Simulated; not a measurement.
## MgF2 (P4_2/mnm): Cu_Mg, q = +1

Aim: the structure, spin and electronic states of Cu_Mg in MgF2 (P4_2/mnm) with charge +1. The model is a cell of 72 host atoms with 1 Mg taken out and 1 Cu put in.

Program: an electronic-structure code. Level of theory: plane-wave PAW DFT, PBEsol; relaxation and single points of a defect supercell at fixed charge in a uniform background. Results are calculated unless marked as measured.

**1. The structure**

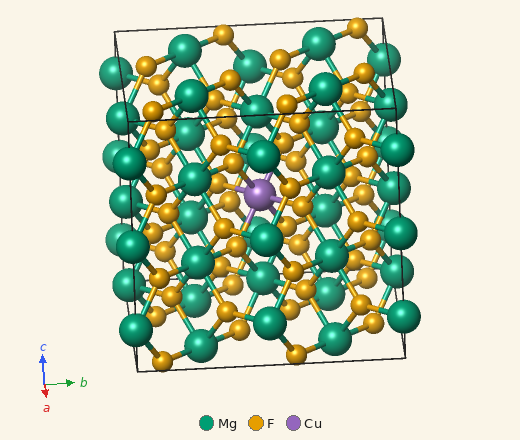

Start, viewed slightly off an axis; magnesium teal, fluorine orange, copper purple. Some periodic images of atoms are drawn too.

The cell holds 72 atoms: 23 Mg, 48 F and 1 Cu. Cell: a = 9.279 Å, b = 9.279 Å, c = 9.191 Å, α = 90.0°, β = 90.0°, γ = 90.0°. It derives from MgF2 (space group P4_2/mnm). Nearest the centre at fractional (0.500, 0.500, 0.667): Cu68 at 0.00 Å, F15 at 1.99 Å, F71 at 1.99 Å, F28 at 2.00 Å, F54 at 2.00 Å, F34 at 2.00 Å, F48 at 2.00 Å, Mg62 at 3.06 Å. The cell carries charge +1.

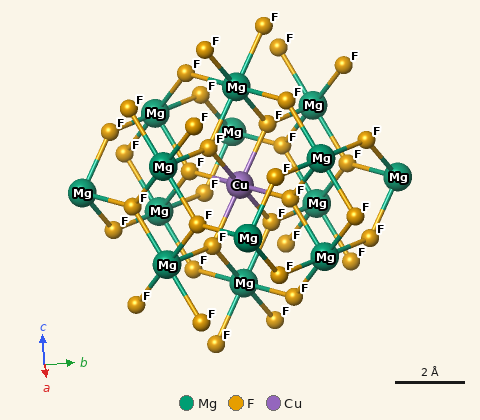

The atoms within 5 Å of the centre.

Screening for the image-charge correction: ε∞ = (2.03, 2.03, 2.06), ε0 = (5.73, 5.73, 4.84), from a response run on this crystal (DFPT, PBEsol) at that run's own cell.

The cell's shortest repeat is 9.2 Å.

**2. Relaxing the atoms, PBEsol**

Each atom starts 0.05 Å or so off its site in a random direction: a symmetric start keeps its symmetry, and would miss off-centre moves and Jahn–Teller distortions. Forces are taken at one point at (¼, ¼, ¼). The cell holds 1 electron fewer than the neutral one, with a uniform background that keeps it neutral on the whole.

qp1.relax/input.yaml reads:

```yaml
crystal:
  lattice:
    - [9.27873723, 0.0, 0.0]
    - [0.0, 9.27873723, 0.0]
    - [0.0, 0.0, 9.19092355]
  atoms:
    - { symbol: Mg, position: [0.25, 0.25, 0.16666667] }
    - { symbol: Mg, position: [0.0, 0.0, 0.0] }
    - { symbol: F, position: [0.34826869, 0.34826869, 0.0] }
    - { symbol: F, position: [0.40173131, 0.09826869, 0.16666667] }
    - { symbol: F, position: [0.15173131, 0.15173131, 0.0] }
    - { symbol: F, position: [0.09826869, 0.40173131, 0.16666667] }
    - { symbol: Mg, position: [0.25, 0.25, 0.5] }
    - { symbol: Mg, position: [0.0, 0.0, 0.33333333] }
    - { symbol: F, position: [0.34826869, 0.34826869, 0.33333333] }
    - { symbol: F, position: [0.40173131, 0.09826869, 0.5] }
    - { symbol: F, position: [0.15173131, 0.15173131, 0.33333333] }
    - { symbol: F, position: [0.09826869, 0.40173131, 0.5] }
    - { symbol: Mg, position: [0.25, 0.25, 0.83333333] }
    - { symbol: Mg, position: [0.0, 0.0, 0.66666667] }
    - { symbol: F, position: [0.34826869, 0.34826869, 0.66666667] }
    - { symbol: F, position: [0.40173131, 0.09826869, 0.83333333] }
    - { symbol: F, position: [0.15173131, 0.15173131, 0.66666667] }
    - { symbol: F, position: [0.09826869, 0.40173131, 0.83333333] }
    - { symbol: Mg, position: [0.25, 0.75, 0.16666667] }
    - { symbol: Mg, position: [0.0, 0.5, 0.0] }
    - { symbol: F, position: [0.34826869, 0.84826869, 0.0] }
    - { symbol: F, position: [0.40173131, 0.59826869, 0.16666667] }
    - { symbol: F, position: [0.15173131, 0.65173131, 0.0] }
    - { symbol: F, position: [0.09826869, 0.90173131, 0.16666667] }
    - { symbol: Mg, position: [0.25, 0.75, 0.5] }
    - { symbol: Mg, position: [0.0, 0.5, 0.33333333] }
    - { symbol: F, position: [0.34826869, 0.84826869, 0.33333333] }
    - { symbol: F, position: [0.40173131, 0.59826869, 0.5] }
    - { symbol: F, position: [0.15173131, 0.65173131, 0.33333333] }
    - { symbol: F, position: [0.09826869, 0.90173131, 0.5] }
    - { symbol: Mg, position: [0.25, 0.75, 0.83333333] }
    - { symbol: Mg, position: [0.0, 0.5, 0.66666667] }
    - { symbol: F, position: [0.34826869, 0.84826869, 0.66666667] }
    - { symbol: F, position: [0.40173131, 0.59826869, 0.83333333] }
    - { symbol: F, position: [0.15173131, 0.65173131, 0.66666667] }
    - { symbol: F, position: [0.09826869, 0.90173131, 0.83333333] }
    - { symbol: Mg, position: [0.75, 0.25, 0.16666667] }
    - { symbol: Mg, position: [0.5, 0.0, 0.0] }
    - { symbol: F, position: [0.84826869, 0.34826869, 0.0] }
    - { symbol: F, position: [0.90173131, 0.09826869, 0.16666667] }
    - { symbol: F, position: [0.65173131, 0.15173131, 0.0] }
    - { symbol: F, position: [0.59826869, 0.40173131, 0.16666667] }
    - { symbol: Mg, position: [0.75, 0.25, 0.5] }
    - { symbol: Mg, position: [0.5, 0.0, 0.33333333] }
    - { symbol: F, position: [0.84826869, 0.34826869, 0.33333333] }
    - { symbol: F, position: [0.90173131, 0.09826869, 0.5] }
    - { symbol: F, position: [0.65173131, 0.15173131, 0.33333333] }
    - { symbol: F, position: [0.59826869, 0.40173131, 0.5] }
    - { symbol: Mg, position: [0.75, 0.25, 0.83333333] }
    - { symbol: Mg, position: [0.5, 0.0, 0.66666667] }
    - { symbol: F, position: [0.84826869, 0.34826869, 0.66666667] }
    - { symbol: F, position: [0.90173131, 0.09826869, 0.83333333] }
    - { symbol: F, position: [0.65173131, 0.15173131, 0.66666667] }
    - { symbol: F, position: [0.59826869, 0.40173131, 0.83333333] }
    - { symbol: Mg, position: [0.75, 0.75, 0.16666667] }
    - { symbol: Mg, position: [0.5, 0.5, 0.0] }
    - { symbol: F, position: [0.84826869, 0.84826869, 0.0] }
    - { symbol: F, position: [0.90173131, 0.59826869, 0.16666667] }
    - { symbol: F, position: [0.65173131, 0.65173131, 0.0] }
    - { symbol: F, position: [0.59826869, 0.90173131, 0.16666667] }
    - { symbol: Mg, position: [0.75, 0.75, 0.5] }
    - { symbol: Mg, position: [0.5, 0.5, 0.33333333] }
    - { symbol: F, position: [0.84826869, 0.84826869, 0.33333333] }
    - { symbol: F, position: [0.90173131, 0.59826869, 0.5] }
    - { symbol: F, position: [0.65173131, 0.65173131, 0.33333333] }
    - { symbol: F, position: [0.59826869, 0.90173131, 0.5] }
    - { symbol: Mg, position: [0.75, 0.75, 0.83333333] }
    - { symbol: Cu, position: [0.5, 0.5, 0.66666667] }
    - { symbol: F, position: [0.84826869, 0.84826869, 0.66666667] }
    - { symbol: F, position: [0.90173131, 0.59826869, 0.83333333] }
    - { symbol: F, position: [0.65173131, 0.65173131, 0.66666667] }
    - { symbol: F, position: [0.59826869, 0.90173131, 0.83333333] }
  host:
    repeats: [2, 2, 3]
    atoms:
      - { symbol: Mg, position: [0.5, 0.5, 0.5] }
      - { symbol: Mg, position: [0.0, 0.0, 0.0] }
      - { symbol: F, position: [0.69653738, 0.69653738, 0.0] }
      - { symbol: F, position: [0.80346262, 0.19653738, 0.5] }
      - { symbol: F, position: [0.30346262, 0.30346262, 0.0] }
      - { symbol: F, position: [0.19653738, 0.80346262, 0.5] }
total_charge: 1
basis:
  ecutwfc: 420
  xc_grid: 2
hamiltonian:
  xc: pbesol
  pseudopotentials: { kind: paw, paw: { folder: soft_1 }, xc_functional: pbe }
kpoints:
  mp_grid: { grid: [1, 1, 1], shift: [0.25, 0.25, 0.25] }
scf:
  occupations: { method: fixed }
  max_iter: 80
output:
  forces: true
  charged_corrections:
    epsilon: [2.03, 2.03, 2.06]
    static_epsilon: [5.73, 5.73, 4.84]
    defect_position: [0.5, 0.5, 0.666667]
relax:
  f_tol: 0.02
  max_steps: 80
  random_displacement: { amplitude: 0.05, seed: 8520 }
checkpoint:
  write: "../qp1.relax.run"
  compress: false
  write_wavefunctions: true
  write_every: 100000
```

The run is started by

```sh
> dft run input.yaml --threads 4 --pin off --max-ram 15073MiB --backend cpu --events-out ev --progress --plain --runs-dir out
```

Numbers of over 12 decimals in the logs are rounded to 6 here.

What it wrote:

```text
[... repeated set-up lines and file paths are left out, and long positions are rounded to six places ...]
Engine: dft, aarch64-unknown-linux-gnu
Pseudopotentials: kind: paw
Pseudopotential: Mg, paw, valence charge 10, recommended cutoff 420 eV (normal), soft_1/Mg.paw
Pseudopotential: F, paw, valence charge 7, recommended cutoff 420 eV (normal), soft_1/F.paw
Pseudopotential: Cu, paw, valence charge 19, recommended cutoff 420 eV (normal), soft_1/Cu.paw
Functional definition: PBEsol
  exchange = pbesol_x
  correlation = pbesol_c
Crystal: 72 atoms, lattice volume = 791.292 Å³
Basis set: ecut = 420 eV, 15483 PW (Γ), exchange–correlation on 128×128×128 points (8 copies of the dense FFT grid, shifted against one another)
Bands: 364, of which v1, the nominal top of the filled ones, is band 292 counted from 1 (291 counted from 0)
Symmetry: 1 space group operations
k-points: 1
Non-local potential: Mg, projectors of the file, l = 0: 3, l = 1: 2, l = 2: 1
Non-local potential: F, projectors of the file, l = 0: 2, l = 1: 2, l = 2: 1
Non-local potential: Cu, projectors of the file, l = 0: 3, l = 1: 2, l = 2: 3, l = 3: 1
PAW form: soft (Blöchl's): semilocal exchange-correlation on the pseudo side does not see the compensation charge
PAW frozen core: Mg, regenerated for the run's functional, and the local potential with it (the file was generated under x = pbe(κ = 0.804, μ = 0.219515), c = pbe(β = 0.066725))
PAW frozen core: F, regenerated for the run's functional, and the local potential with it (the file was generated under x = pbe(κ = 0.804, μ = 0.219515), c = pbe(β = 0.066725))
PAW frozen core: Cu, regenerated for the run's functional, and the local potential with it (the file was generated under x = pbe(κ = 0.804, μ = 0.219515), c = pbe(β = 0.066725))
PAW one-centre angular grid: Mg, 110 points (default); XC on 64 Gauss nodes
PAW one-centre angular grid: F, 110 points (default); XC on 64 Gauss nodes
PAW one-centre angular grid: Cu, 590 points (default); XC on 64 Gauss nodes
Initial density: superposition of atomic densities (chi_scale 0.1, normalization cell, long waves kept (reshape's long-wave potential 0.27 eV rms))
Initial wavefunctions: pseudopotential atomic-orbital guess
Functional: x = pbesol(κ = 0.804, μ = 0.123457), c = pbesol(β = 0.046)
SCF iter   1: F=—  HF=-89137.894042 eV  |F-HF|=—  |Δ(HF+E_count)|=         —  Δρ=1.41e-1  dr2=1.15e2  ethr=3.10e-3  ⟨swp⟩=5.0  Hψ=1082  notcnv=0  defer=70
preconditioner: auto → Resta (q_TF=auto, 2.594 Å⁻¹)  ε∞=3.0  [insulator: Δε(μ)=0.161 eV  Ē_g=18.300 eV  n_scr=250 (ndim 8)  ℏωp=26.1 eV  f_vac=0.007  ε∞_Penn≈3.0]
SCF iter   2: F=—  HF=-89114.444365 eV  |F-HF|=—  |Δ(HF+E_count)|=    2.34e1  Δρ=9.52e-2  dr2=4.98e1  ethr=3.10e-3  ⟨swp⟩=4.0  Hψ=698  notcnv=0  defer=70
SCF iter   3: F=—  HF=-89107.792734 eV  |F-HF|=—  |Δ(HF+E_count)|=    6.65e0  Δρ=6.51e-2  dr2=2.89e1  ethr=3.10e-3  ⟨swp⟩=4.0  Hψ=982  notcnv=0  defer=69
SCF iter   4: F=—  HF=-89105.379292 eV  |F-HF|=—  |Δ(HF+E_count)|=    2.41e0  Δρ=4.62e-2  dr2=1.16e1  ethr=3.10e-3  ⟨swp⟩=4.0  Hψ=687  notcnv=0  defer=69
SCF iter   5: F=—  HF=-89104.697958 eV  |F-HF|=—  |Δ(HF+E_count)|=   6.81e-1  Δρ=3.71e-2  dr2=7.29e0  ethr=1.99e-3  ⟨swp⟩=2.0  Hψ=394  notcnv=0  defer=69
SCF iter   6: F=—  HF=-89103.224075 eV  |F-HF|=—  |Δ(HF+E_count)|=    1.47e0  Δρ=2.37e-2  dr2=2.95e0  ethr=1.25e-3  ⟨swp⟩=2.0  Hψ=392  notcnv=0  defer=70
SCF iter   7: F=—  HF=-89104.347580 eV  |F-HF|=—  |Δ(HF+E_count)|=    1.12e0  Δρ=3.25e-2  dr2=3.90e0  ethr=5.05e-4  ⟨swp⟩=3.0  Hψ=592  notcnv=0  defer=70
SCF iter   8: F=—  HF=-89103.970003 eV  |F-HF|=—  |Δ(HF+E_count)|=   3.78e-1  Δρ=5.84e-2  dr2=3.14e1  ethr=5.05e-4  ⟨swp⟩=2.0  Hψ=537  notcnv=0  defer=70  recentre
SCF iter   9: F=—  HF=-89103.621132 eV  |F-HF|=—  |Δ(HF+E_count)|=   3.49e-1  Δρ=2.39e-2  dr2=1.66e0  ethr=5.05e-4  ⟨swp⟩=2.0  Hψ=299  notcnv=0  defer=70
SCF iter  10: F=—  HF=-89103.488101 eV  |F-HF|=—  |Δ(HF+E_count)|=   1.33e-1  Δρ=5.20e-2  dr2=2.53e1  ethr=2.84e-4  ⟨swp⟩=2.0  Hψ=300  notcnv=0  defer=70  recentre
[...]
SCF iter  71: F=—  HF=-89102.906295 eV  |F-HF|=—  |Δ(HF+E_count)|=   9.05e-6  Δρ=1.60e-2  dr2=9.06e-1  ethr=1.73e-5  ⟨swp⟩=1.0  Hψ=297  notcnv=0  defer=67  recentre
SCF iter  72: F=—  HF=-89102.906281 eV  |F-HF|=—  |Δ(HF+E_count)|=   1.38e-5  Δρ=2.32e-3  dr2=2.08e-2  ethr=1.73e-5  ⟨swp⟩=1.0  Hψ=297  notcnv=0  defer=67
SCF iter  73: F=—  HF=-89102.906265 eV  |F-HF|=—  |Δ(HF+E_count)|=   1.65e-5  Δρ=8.88e-3  dr2=2.66e-1  ethr=3.56e-6  ⟨swp⟩=1.0  Hψ=297  notcnv=0  defer=67  recentre
SCF iter  74: F=—  HF=-89102.906250 eV  |F-HF|=—  |Δ(HF+E_count)|=   1.50e-5  Δρ=9.48e-3  dr2=3.11e-1  ethr=3.56e-6  ⟨swp⟩=1.0  Hψ=297  notcnv=0  defer=67
SCF iter  75: F=—  HF=-89102.906256 eV  |F-HF|=—  |Δ(HF+E_count)|=   6.64e-6  Δρ=9.06e-3  dr2=2.89e-1  ethr=3.56e-6  ⟨swp⟩=1.0  Hψ=297  notcnv=0  defer=67
SCF iter  76: F=—  HF=-89102.906248 eV  |F-HF|=—  |Δ(HF+E_count)|=   8.10e-6  Δρ=7.57e-3  dr2=2.00e-1  ethr=3.56e-6  ⟨swp⟩=1.0  Hψ=297  notcnv=0  defer=67
SCF iter  77: F=—  HF=-89102.906258 eV  |F-HF|=—  |Δ(HF+E_count)|=   1.03e-5  Δρ=9.42e-3  dr2=3.05e-1  ethr=3.56e-6  ⟨swp⟩=1.0  Hψ=297  notcnv=0  defer=67
SCF iter  78: F=—  HF=-89102.908144 eV  |F-HF|=—  |Δ(HF+E_count)|=   1.89e-3  Δρ=9.17e-3  dr2=2.86e-1  ethr=3.56e-6  ⟨swp⟩=1.0  Hψ=665  notcnv=0
SCF iter  79: F=—  HF=-89102.908154 eV  |F-HF|=—  |Δ(HF+E_count)|=   9.79e-6  Δρ=1.05e-2  dr2=3.71e-1  ethr=3.56e-6  ⟨swp⟩=1.0  Hψ=665  notcnv=0
SCF iter  80: F=—  HF=-89102.908132 eV  |F-HF|=—  |Δ(HF+E_count)|=   2.19e-5  Δρ=1.60e-2  dr2=9.00e-1  ethr=3.56e-6  ⟨swp⟩=1.0  Hψ=665  notcnv=0  recentre
Error: did not converge after 80 iterations: dr2 = 9.00e-1 (threshold 1.00e-5), under the density mixer `msr1`, which `scf.mixing.algorithm: auto` chose by the deck's other keys (type `scf.mixing.algorithm: msr1` to keep it); [...]
```

Run time: 70 s. Hardware: 4 threads of Arm Neoverse V1, shared host; peak memory 1.6 GiB.

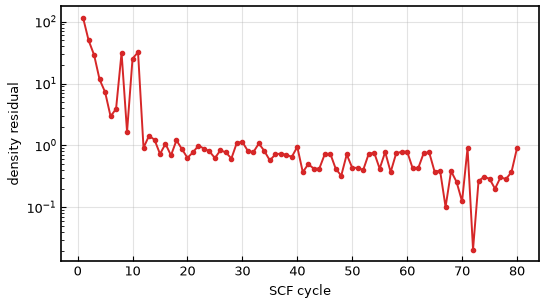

Residual by cycle in this run.

No converged result was reached; the numbers in the log don't describe the system.

After 80 cycles the residual stands at 0.90, against 0.37 at cycle 41 and a least value of 0.021. The cap of 80 cycles in the input ended the loop.

The program's message: “Error: did not converge after 80 iterations: dr2 = 9.00e-1 (threshold 1.00e-5), under the density mixer `msr1`, which `scf.mixing.algorithm: auto` chose by the deck's other keys (type `scf.mixing.algo …”

[end of part 1 of 3]

[Logs are printed without paths, hosts, clocks, repeated set-up lines and the standing remarks that a program may print on its own settings, such as how far it seeks lower states.]

[Hosts, paths, dates, database ids (printed as entryN), source tags and the programs' standing remarks are cut or masked in the printed files.]

[A defect's name tells the site on which it was built; relaxed atoms can leave that site.]

[For some hosts the program warned that the k-mesh of the response run may be too coarse for force constants and the static dielectric constant; such warnings are not shown here.]
